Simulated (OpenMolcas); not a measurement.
# Eu³⁺ among point charges: CASSCF levels and susceptibility

Aim: the splitting of the states of Eu³⁺ in the field of 8 point charges, its lowest levels with spin-orbit coupling and its magnetic susceptibility.

The numbers are computed with OpenMolcas 26.06 (state-averaged CASSCF, spin-orbit coupling by RASSI with atomic mean-field integrals), except any that are marked as measured or tabulated.

## Step 1: The system

| Property | Result |
| --- | --- |
| Species | Eu³⁺ (europium, Z = 63, 60 electrons) |
| Basis | ANO-RCC-VDZP [7s6p4d2f1g], 68 functions |
| Scalar Hamiltonian | DKH2, point nucleus |
| Inactive shells | 1s 2s 2p 3s 3p 3d 4s 4p 4d 5s 5p |
| Active space | 6 electrons in 7 orbitals (4f) |
| Some configurations of this space | 4f⁶ |
| Orbitals | optimised for the highest spin of each parity, averaged over all roots |

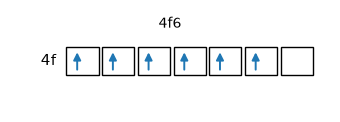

Outer shells as boxes.

The ion sits among 8 point charges of -1.5 e arranged as a cube (Oh), 2.62 Å from the ion.

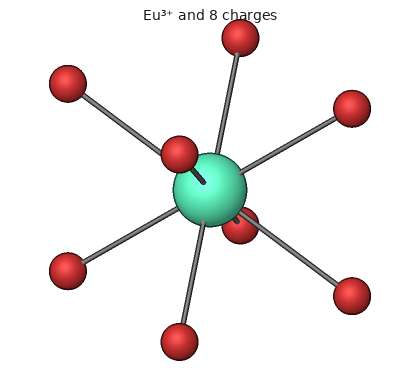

The ion and the point charges (red).

Each step is its own input file, run in one work folder so that later steps find the files of earlier ones. Labels, J, g values, rates, χT and fits are worked out afterwards by a script from the matrices that RASSI stores. The input lists half of the charges; inversion (Group=XYZ) makes the rest.

## Step 2: Basis and integrals

a.inp reads:

```
&GATEWAY
Coord
1

Eu 0.0 0.0 0.0
Basis=ANO-RCC-VDZP
Group=XYZ
NoMove
AngMom=0.0 0.0 0.0
AMFI
XField
4 Angstrom 0
1.512658 1.512658 1.512658 -1.500000
1.512658 1.512658 -1.512658 -1.500000
1.512658 -1.512658 1.512658 -1.500000
1.512658 -1.512658 -1.512658 -1.500000
&SEWARD
```

The run is started by

```
$ OMP_NUM_THREADS=1 MOLCAS_MEM=2252 MOLCAS_PROJECT=a pymolcas a.inp > a.log
```

Log:

```text
Basis set label: EU.ANO-RCC...7S6P4D2F1G.

      Electronic valence basis set:
      ------------------
      Associated Effective Charge  63.000000 au
      Associated Actual Charge     63.000000 au
      Nuclear Model: Point charge

      Shell  nPrim  nBasis  Cartesian Spherical Contaminant
         s      25       7        X
         p      22       6        X
         d      15       4                 X
         f      11       2                 X
         g       4       1                 X
                  Relativistic Douglas-Kroll-Hess integrals:
                    - DKH order of Hamiltonian: 2
                    - DKH order of Properties : 0
                  Atomic mean-field integrals
```

## Step 3: CASSCF: septets of even parity, 7 roots

a.inp reads:

```
&RASSCF
FileOrb=start.orb
Symmetry=1
Spin=7
nActEl=6 0 0
Inactive=15 12
Ras2=0 7
CIRoot=7 7 1
SDav=7
CIMx=300
Iter=120 100
PrWF=0.3
OrbListing=Nothing
MaxOrb=0
>>> COPY $Project.JobIph JOB001
```

The run is started by

```
$ OMP_NUM_THREADS=1 MOLCAS_MEM=2252 MOLCAS_PROJECT=a pymolcas a.inp > a.log
```

start.orb holds the contracted functions of the basis, ordered by shell, or the orbitals of the step before.

Log, cut to the lines that bear on the results:

```text
[...]
      Number of active orbitals                  7
[...]
      Spin quantum number                      3.0
[...]
      Active orbitals                            0   7
[...]
      Number of CSFs                             7
      Number of root(s) required                 7
[...]
      Convergence after 10 iterations
[...]
      Natural orbitals and occupation numbers for root  1
      sym 2:   1.000000  -0.000000   1.000000   1.000000   1.000000   1.000000   1.000000
      Natural orbitals and occupation numbers for root  2
      sym 2:   1.000000   1.000000   1.000000   1.000000   1.000000  -0.000000   1.000000
      Natural orbitals and occupation numbers for root  3
      sym 2:   1.000000   1.000000   1.000000   1.000000  -0.000000   1.000000   1.000000
::    RASSCF root number  1 Total energy: -10840.80106137
::    RASSCF root number  2 Total energy: -10840.79989699
::    RASSCF root number  3 Total energy: -10840.79989699
::    RASSCF root number  4 Total energy: -10840.79989699
::    RASSCF root number  5 Total energy: -10840.79948171
::    RASSCF root number  6 Total energy: -10840.79948171
::    RASSCF root number  7 Total energy: -10840.79948171
```

## Step 4: Reference wave functions, quintets of even parity, 140 roots

a.inp reads:

```
&RASSCF
FileOrb=start.orb
Symmetry=1
Spin=5
nActEl=6 0 0
Inactive=15 12
Ras2=0 7
CIRoot=140 140 1
SDav=140
CIMx=300
Iter=120 100
PrWF=0.3
OrbListing=Nothing
MaxOrb=0
CIOnly
>>> COPY $Project.JobIph JOB002
```

Log, cut to the lines that bear on the results:

```text
[...]
      Number of active orbitals                  7
[...]
      Spin quantum number                      2.0
[...]
      Active orbitals                            0   7
[...]
      Number of CSFs                           140
      Number of root(s) required               140
[...]
      Natural orbitals and occupation numbers for root  1
      sym 2:   0.793379   0.804474   0.944786   0.943908   0.863858   0.849821   0.799773
      Natural orbitals and occupation numbers for root  2
      sym 2:   0.938214   0.787304   0.937874   0.792024   0.804474   0.877931   0.862178
      Natural orbitals and occupation numbers for root  3
      sym 2:   0.782034   0.866942   0.910553   0.924775   0.915548   0.779761   0.820387
::    RASSCF root number  1 Total energy: -10840.68935455
::    RASSCF root number  2 Total energy: -10840.68935455
::    RASSCF root number  3 Total energy: -10840.68915421
[...]
::    RASSCF root number 27 Total energy: -10840.66750083
::    RASSCF root number 28 Total energy: -10840.66732920
::    RASSCF root number 29 Total energy: -10840.66732920
::    RASSCF root number 30 Total energy: -10840.66732920
```

CIOnly: the orbitals of an earlier block are kept, and only the CI is solved.

## Step 5: CASSCF: triplets of even parity, 162 roots

a.inp reads:

```
&RASSCF
FileOrb=start.orb
Symmetry=1
Spin=3
nActEl=6 0 0
Inactive=15 12
Ras2=0 7
CIRoot=162 162 1
SDav=588
CIMx=300
Iter=120 100
PrWF=0.3
OrbListing=Nothing
MaxOrb=0
CIOnly
>>> COPY $Project.JobIph JOB003
```

Log, cut to the lines that bear on the results:

```text
[...]
      Number of active orbitals                  7
[...]
      Spin quantum number                      1.0
[...]
      Active orbitals                            0   7
[...]
      Number of CSFs                           588
      Number of root(s) required               162
[...]
      Natural orbitals and occupation numbers for root  1
      sym 2:   0.850592   0.826317   0.857000   0.853105   0.874507   0.869801   0.868678
      Natural orbitals and occupation numbers for root  2
      sym 2:   0.856899   0.826335   0.850410   0.853317   0.868717   0.869833   0.874488
      Natural orbitals and occupation numbers for root  3
      sym 2:   0.870786   0.826614   0.853450   0.849052   0.857562   0.874213   0.868323
::    RASSCF root number  1 Total energy: -10840.59577686
::    RASSCF root number  2 Total energy: -10840.59577686
::    RASSCF root number  3 Total energy: -10840.59577686
[...]
::    RASSCF root number 27 Total energy: -10840.58625627
::    RASSCF root number 28 Total energy: -10840.58625627
::    RASSCF root number 29 Total energy: -10840.58625627
::    RASSCF root number 30 Total energy: -10840.58621468
```

CIOnly: the orbitals of an earlier block are kept, and only the CI is solved.

## Step 6: State interaction with spin-orbit coupling

a.inp reads:

```
&RASSI
NrOfJobIphs=2 7 77
1 2 3 4 5 6 7
1 2 3 4 5 6 7 8 9 10 11 12 13 14 15 16 17 18 19 20 21 22 23 24 25 26 27
28 29 30 31 32 33 34 35 36 37 38 39 40 41 42 43 44 45 46 47 48 49 50 51
52 53 54 55 56 57 58 59 60 61 62 63 64 65 66 67 68 69 70 71 72 73 74 75
76 77
IphNames
JOB001
JOB002
EJob
SpinOrbit
DIPRint=1.0
SOCoupling=1000.0
Subsets=2
Property=9
'ANGMOM' 1 'ANGMOM' 2 'ANGMOM' 3 'MLTPL  1' 1 'MLTPL  1' 2 'MLTPL  1' 3
'AMFI' 1 'AMFI' 2 'AMFI' 3
SOProperty=3
'ANGMOM' 1 'ANGMOM' 2 'ANGMOM' 3
```

Log:

```text
SPIN-FREE ENERGIES:
  (Shifted by EMIN (a.u.) =     -10840.8010613737)

 SF State       Relative EMIN(au)   Rel lowest level(eV)    D:o, cm**(-1)      L_eff

     1             0.0000000000        0.0000000000              0.0000         3.0
     2             0.0011643830        0.0316844765            255.5525         3.0
     3             0.0011643830        0.0316844765            255.5525         3.0
     4             0.0011643830        0.0316844765            255.5525         3.0
     5             0.0015796616        0.0429847821            346.6956         3.0
     6             0.0015796616        0.0429847821            346.6956         3.0
     7             0.0015796616        0.0429847821            346.6956         3.0
     8             0.1117068196        3.0396974137          24516.8130         2.0
     9             0.1117068196        3.0396974137          24516.8130         2.0
    10             0.1119071615        3.0451489944          24560.7830         2.0
    11             0.1119071615        3.0451489944          24560.7830         2.0
    12             0.1119071615        3.0451489944          24560.7830         2.0
    13             0.1270793754        3.4580059675          27890.6991         8.0
    14             0.1270865886        3.4582022497          27892.2822         8.0
    15             0.1270865886        3.4582022497          27892.2822         8.0
    16             0.1270865886        3.4582022497          27892.2822         8.0
    17             0.1270903380        3.4583042762          27893.1051         8.0
    18             0.1270903380        3.4583042762          27893.1051         8.0
    19             0.1279142147        3.4807231025          28073.9251         8.0
    20             0.1279142147        3.4807231025          28073.9251         8.0
    21             0.1279142147        3.4807231025          28073.9251         8.0
    22             0.1280227722        3.4836771033          28097.7507         8.0
    23             0.1280227722        3.4836771033          28097.7507         8.0
    24             0.1280227722        3.4836771033          28097.7507         8.0
    25             0.1282776538        3.4906127842          28153.6908         8.0
    26             0.1282776538        3.4906127842          28153.6908         8.0
    27             0.1283267170        3.4919478626          28164.4589         8.0
    28             0.1283267170        3.4919478626          28164.4589         8.0
    29             0.1283267170        3.4919478626          28164.4589         8.0
    30             0.1332727425        3.6265360716          29249.9860         4.0
    31             0.1332727425        3.6265360716          29249.9860         4.0
    32             0.1332727425        3.6265360716          29249.9860         4.0
    33             0.1335605431        3.6343675253          29313.1510         4.0
    34             0.1335605431        3.6343675253          29313.1510         4.0
    35             0.1337321737        3.6390378323          29350.8195         4.0
    36             0.1337321737        3.6390378323          29350.8195         4.0
    37             0.1337321737        3.6390378323          29350.8195         4.0
    38             0.1339818090        3.6458307556          29405.6081         4.0
    39             0.1536695705        4.1815620385          33726.5723         5.0
    40             0.1536695705        4.1815620385          33726.5723         5.0
Eigenvalues of complex Hamiltonian:
   -----------------------------------
  (Shifted by EMIN (a.u.) =     -10840.8010613737)

 SO State       Relative EMIN(au)   Rel lowest level(eV)    D:o, cm**(-1)     J-value

     1            -0.0165320003        0.0000000000              0.0000         0.0
     2            -0.0149467040        0.0431381091            347.9323         1.0
     3            -0.0149467040        0.0431381088            347.9323         0.6
     4            -0.0149467040        0.0431381092            347.9323         0.6
     5            -0.0121785419        0.1184636363            955.4737         1.8
     6            -0.0121785419        0.1184636362            955.4737         1.4
     7            -0.0121785419        0.1184636362            955.4737         1.5
     8            -0.0116995335        0.1314981205           1060.6039         1.7
     9            -0.0116995335        0.1314981202           1060.6039         1.5
    10            -0.0080504087        0.2307958631           1861.4942         2.0
    11            -0.0080504087        0.2307958631           1861.4942         2.0
    12            -0.0080504087        0.2307958631           1861.4942         3.0
    13            -0.0079567913        0.2333433239           1882.0408         2.4
    14            -0.0079567913        0.2333433240           1882.0408         2.4
    15            -0.0079567913        0.2333433239           1882.0408         2.4
    16            -0.0077819831        0.2381000978           1920.4068         2.4
    17            -0.0037858000        0.3468417784           2797.4676         3.2
    18            -0.0034612015        0.3556745543           2868.7087         2.1
    19            -0.0034612015        0.3556745543           2868.7087         3.5
    20            -0.0034612015        0.3556745543           2868.7087         3.7
    21            -0.0032432454        0.3616054427           2916.5446         3.1
    22            -0.0032432454        0.3616054426           2916.5446         3.3
    23            -0.0030209695        0.3676538775           2965.3285         3.5
    24            -0.0030209695        0.3676538776           2965.3285         3.0
    25            -0.0030209695        0.3676538774           2965.3285         3.0
    26             0.0016407193        0.4945048919           3988.4509         4.6
    27             0.0016407193        0.4945048919           3988.4509         3.7
    28             0.0016407193        0.4945048919           3988.4509         3.7
    29             0.0016927371        0.4959203682           3999.8675         3.5
    30             0.0016927371        0.4959203684           3999.8675         4.9
    31             0.0016927371        0.4959203686           3999.8675         3.5
    32             0.0020503369        0.5056511546           4078.3516         4.6
    33             0.0020503369        0.5056511546           4078.3516         3.3
    34             0.0020731558        0.5062720881           4083.3598         4.3
    35             0.0020731558        0.5062720880           4083.3598         4.3
    36             0.0020731558        0.5062720881           4083.3598         3.4
    37             0.0072164192        0.6462274145           5212.1756         4.8
    38             0.0072948812        0.6483624748           5229.3960         4.9
    39             0.0072948812        0.6483624748           5229.3960         4.9
    40             0.0072948812        0.6483624748           5229.3960         4.7
    41             0.0073746985        0.6505344153           5246.9139         4.3
Weights of the five most important spin-orbit-free states for each spin-orbit state.

 SO State  Total energy (au)           Spin-free states, spin, and weights
 -------------------------------------------------------------------------------------------------------
    1        -0.016532       1 3.0  0.1618    2 3.0  0.1378    4 3.0  0.1378    3 3.0  0.1378    5 3.0  0.1267
    2        -0.014947       7 3.0  0.1871    5 3.0  0.1871    1 3.0  0.1699    3 3.0  0.1433    2 3.0  0.1393
    3        -0.014947       6 3.0  0.1871    5 3.0  0.1869    1 3.0  0.1699    4 3.0  0.1429    3 3.0  0.1382
    4        -0.014947       6 3.0  0.1871    7 3.0  0.1869    1 3.0  0.1699    2 3.0  0.1418    4 3.0  0.1398
    5        -0.012179       1 3.0  0.2920    7 3.0  0.1851    4 3.0  0.1690    2 3.0  0.1655    3 3.0  0.1273
    6        -0.012179       1 3.0  0.2920    4 3.0  0.1703    3 3.0  0.1599    2 3.0  0.1316    6 3.0  0.1066
    7        -0.012179       1 3.0  0.2920    3 3.0  0.1746    2 3.0  0.1647    4 3.0  0.1225    5 3.0  0.1056
    8        -0.011700       7 3.0  0.2250    6 3.0  0.1994    5 3.0  0.1872    3 3.0  0.1619    4 3.0  0.1127
    9        -0.011700       5 3.0  0.2205    6 3.0  0.2083    7 3.0  0.1828    2 3.0  0.1543    4 3.0  0.1279
   10        -0.008050       1 3.0  0.1852    5 3.0  0.1649    6 3.0  0.1649    2 3.0  0.1581    4 3.0  0.1575
   11        -0.008050       1 3.0  0.1852    7 3.0  0.1649    3 3.0  0.1649    6 3.0  0.1635    4 3.0  0.1572
   12        -0.008050       1 3.0  0.1852    7 3.0  0.1649    2 3.0  0.1640    5 3.0  0.1635    4 3.0  0.1518
```

Time for these steps: 55 s (1 thread, shared host).

States without spin-orbit coupling:

| state | degeneracy | E (cm-1) | free-ion L (%) |
| --- | --- | --- | --- |
| 7A2 | 1 | 0 | F (100) |
| 7T2 | 3 | 256 | F (100) |
| 7T1 | 3 | 347 | F (100) |
| 5E | 2 | 24517 | D (100) |
| 5T2 | 3 | 24561 | D (100) |
| 5A1 | 1 | 27891 | L (100) |
| 5T1 | 3 | 27892 | L (100) |
| 5E | 2 | 27893 | L (100) |
| 5T2 | 3 | 28074 | L (100) |
| 5T1 | 3 | 28098 | L (100) |
| 5E | 2 | 28154 | L (100) |
| 5T2 | 3 | 28164 | L (100) |
| 5T2 | 3 | 29250 | G (100) |
| 5E | 2 | 29313 | G (100) |
| 5T1 | 3 | 29351 | G (100) |
| 5A1 | 1 | 29406 | G (100) |
| 5T1 | 3 | 33727 | H (100) |
| 5E | 2 | 33746 | H (100) |
| 5T2 | 3 | 33907 | H (100) |
| 5T1 | 3 | 33932 | H (100) |

With spin-orbit coupling:

```json
{"E (cm-1)": "0.0", "Degeneracy": "1", "Label": "A1", "2S+1": "7", "J": "0.03", "abs mJ (%)": "0 (100)"}
{"E (cm-1)": "347.9", "Degeneracy": "3", "Label": "T1", "2S+1": "7", "J": "1.01", "abs mJ (%)": "1 (67)"}
{"E (cm-1)": "955.5", "Degeneracy": "3", "Label": "T2", "2S+1": "7", "J": "2.02", "abs mJ (%)": "1 (66)"}
{"E (cm-1)": "1061", "Degeneracy": "2", "Label": "E", "2S+1": "7", "J": "2.00", "abs mJ (%)": "2 (50)"}
{"E (cm-1)": "1861", "Degeneracy": "3", "Label": "T1", "2S+1": "7", "J": "3.00", "abs mJ (%)": "3 (42)"}
{"E (cm-1)": "1882", "Degeneracy": "3", "Label": "T2", "2S+1": "7", "J": "3.00", "abs mJ (%)": "1 (42)"}
{"E (cm-1)": "1920", "Degeneracy": "1", "Label": "A2", "2S+1": "7", "J": "3.00", "abs mJ (%)": "2 (100)"}
{"E (cm-1)": "2797", "Degeneracy": "1", "Label": "A1", "2S+1": "7", "J": "4.00", "abs mJ (%)": "0 (58)"}
{"E (cm-1)": "2869", "Degeneracy": "3", "Label": "T1", "2S+1": "7", "J": "4.00", "abs mJ (%)": "1 (58)"}
{"E (cm-1)": "2917", "Degeneracy": "2", "Label": "E", "2S+1": "7", "J": "4.00", "abs mJ (%)": "2 (50)"}
{"E (cm-1)": "2965", "Degeneracy": "3", "Label": "T2", "2S+1": "7", "J": "4.00", "abs mJ (%)": "3 (58)"}
{"E (cm-1)": "3988", "Degeneracy": "3", "Label": "T2", "2S+1": "7", "J": "5.00", "abs mJ (%)": "2 (33)"}
{"E (cm-1)": "4000", "Degeneracy": "3", "Label": "T1", "2S+1": "7", "J": "5.00", "abs mJ (%)": "5 (35)"}
{"E (cm-1)": "4078", "Degeneracy": "2", "Label": "E", "2S+1": "7", "J": "5.00", "abs mJ (%)": "2 (50)"}
{"E (cm-1)": "4083", "Degeneracy": "3", "Label": "T1", "2S+1": "7", "J": "5.00", "abs mJ (%)": "3 (53)"}
{"E (cm-1)": "5212", "Degeneracy": "1", "Label": "A1", "2S+1": "7", "J": "6.00", "abs mJ (%)": "4 (87)"}
{"E (cm-1)": "5229", "Degeneracy": "3", "Label": "T1", "2S+1": "7", "J": "5.99", "abs mJ (%)": "4 (33)"}
{"E (cm-1)": "5247", "Degeneracy": "3", "Label": "T2", "2S+1": "7", "J": "5.99", "abs mJ (%)": "5 (41)"}
{"E (cm-1)": "5314", "Degeneracy": "1", "Label": "A2", "2S+1": "7", "J": "6.00", "abs mJ (%)": "2 (69)"}
{"E (cm-1)": "5326", "Degeneracy": "3", "Label": "T2", "2S+1": "7", "J": "6.00", "abs mJ (%)": "1 (53)"}
{"E (cm-1)": "5330", "Degeneracy": "2", "Label": "E", "2S+1": "7", "J": "6.00", "abs mJ (%)": "0 (44)"}
{"E (cm-1)": "22877", "Degeneracy": "1", "Label": "A1", "2S+1": "5", "J": "0.00", "abs mJ (%)": "0 (100)"}
{"E (cm-1)": "23719", "Degeneracy": "3", "Label": "T1", "2S+1": "5", "J": "1.00", "abs mJ (%)": "1 (67)"}
{"E (cm-1)": "25449", "Degeneracy": "2", "Label": "E", "2S+1": "5", "J": "2.00", "abs mJ (%)": "2 (50)"}
```

The table of states holds 20 of 35 computed; the rest, higher up, is left out.

Powder χT (cm³ K/mol): 0.01 at 2 K, 0.03 at 5 K, 0.06 at 10 K, 0.12 at 20 K, 0.29 at 50 K, 0.59 at 100 K, 0.85 at 150 K, 1.06 at 200 K, 1.22 at 250 K, 1.35 at 300 K.

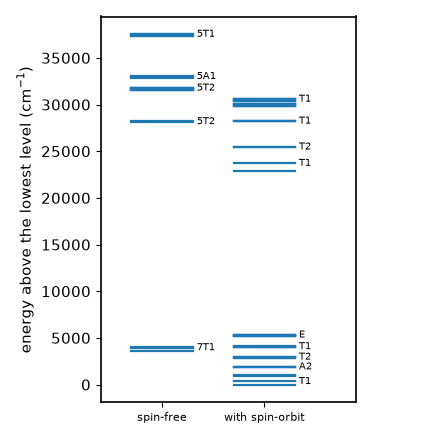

The states in the field without (left) and with (right) spin-orbit coupling.

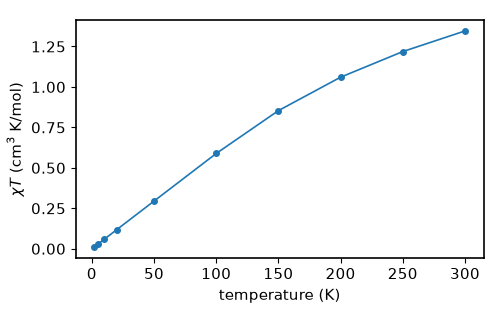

χT against temperature.

Orbitals of the lowest block (energies include the constant potential of the surroundings):

| shell | space | energy (hartree) | mean occupation | ⟨r²⟩ (bohr²) |
| --- | --- | --- | --- | --- |
| 1s | inactive | -1788.4232 | 2.000 | 0.000645 |
| 2s | inactive | -297.1373 | 2.000 | 0.0106 |
| 2p | inactive | -264.9603 | 6.000 | 0.00853 |
| 3s | inactive | -66.2906 | 2.000 | 0.0706 |
| 3p | inactive | -56.0029 | 6.000 | 0.0707 |
| 3d | inactive | -41.9705 | 10.000 | 0.0598 |
| 4s | inactive | -13.0055 | 2.000 | 0.361 |
| 4p | inactive | -9.5040 | 6.000 | 0.406 |
| 4d | inactive | -4.4434 | 10.000 | 0.496 |
| 4f | RAS2 |  | 6.000 | 0.912 |
| 5s | inactive | -0.6478 | 2.000 | 2.15 |
| 5p | inactive | 0.3227 | 6.000 | 2.80 |

## Step 7: Summary of results

```
                                            quantity                            value
                                              method                           CASSCF
                              spin-free ground state  7A2, 1-fold in its orbital part
first state of the same spin within the active space                  7T2 at 256 cm⁻¹
                                        lowest level                        1-fold A1
                                          next level                       347.9 cm⁻¹
                                         χT at 300 K                   1.35 cm³ K/mol
                           effective moment at 300 K                          3.28 μB
```

**Reading.** The spin-free ground state (7A2) comes to 100 % from free-ion F terms and keeps the highest spin of the shell. The quintets, triplets rest on orbitals optimised for another spin in at least one step, which raises them against the optimised states. Not all states of the active space went into the spin-orbit step. High states of lower spin are left out of the spin-orbit mixing, and CASSCF puts spin-flip levels too high. This is an electrostatic model: the charges have no orbitals.

The OpenMolcas run behind this needed 55 s on one thread (processor not recorded).
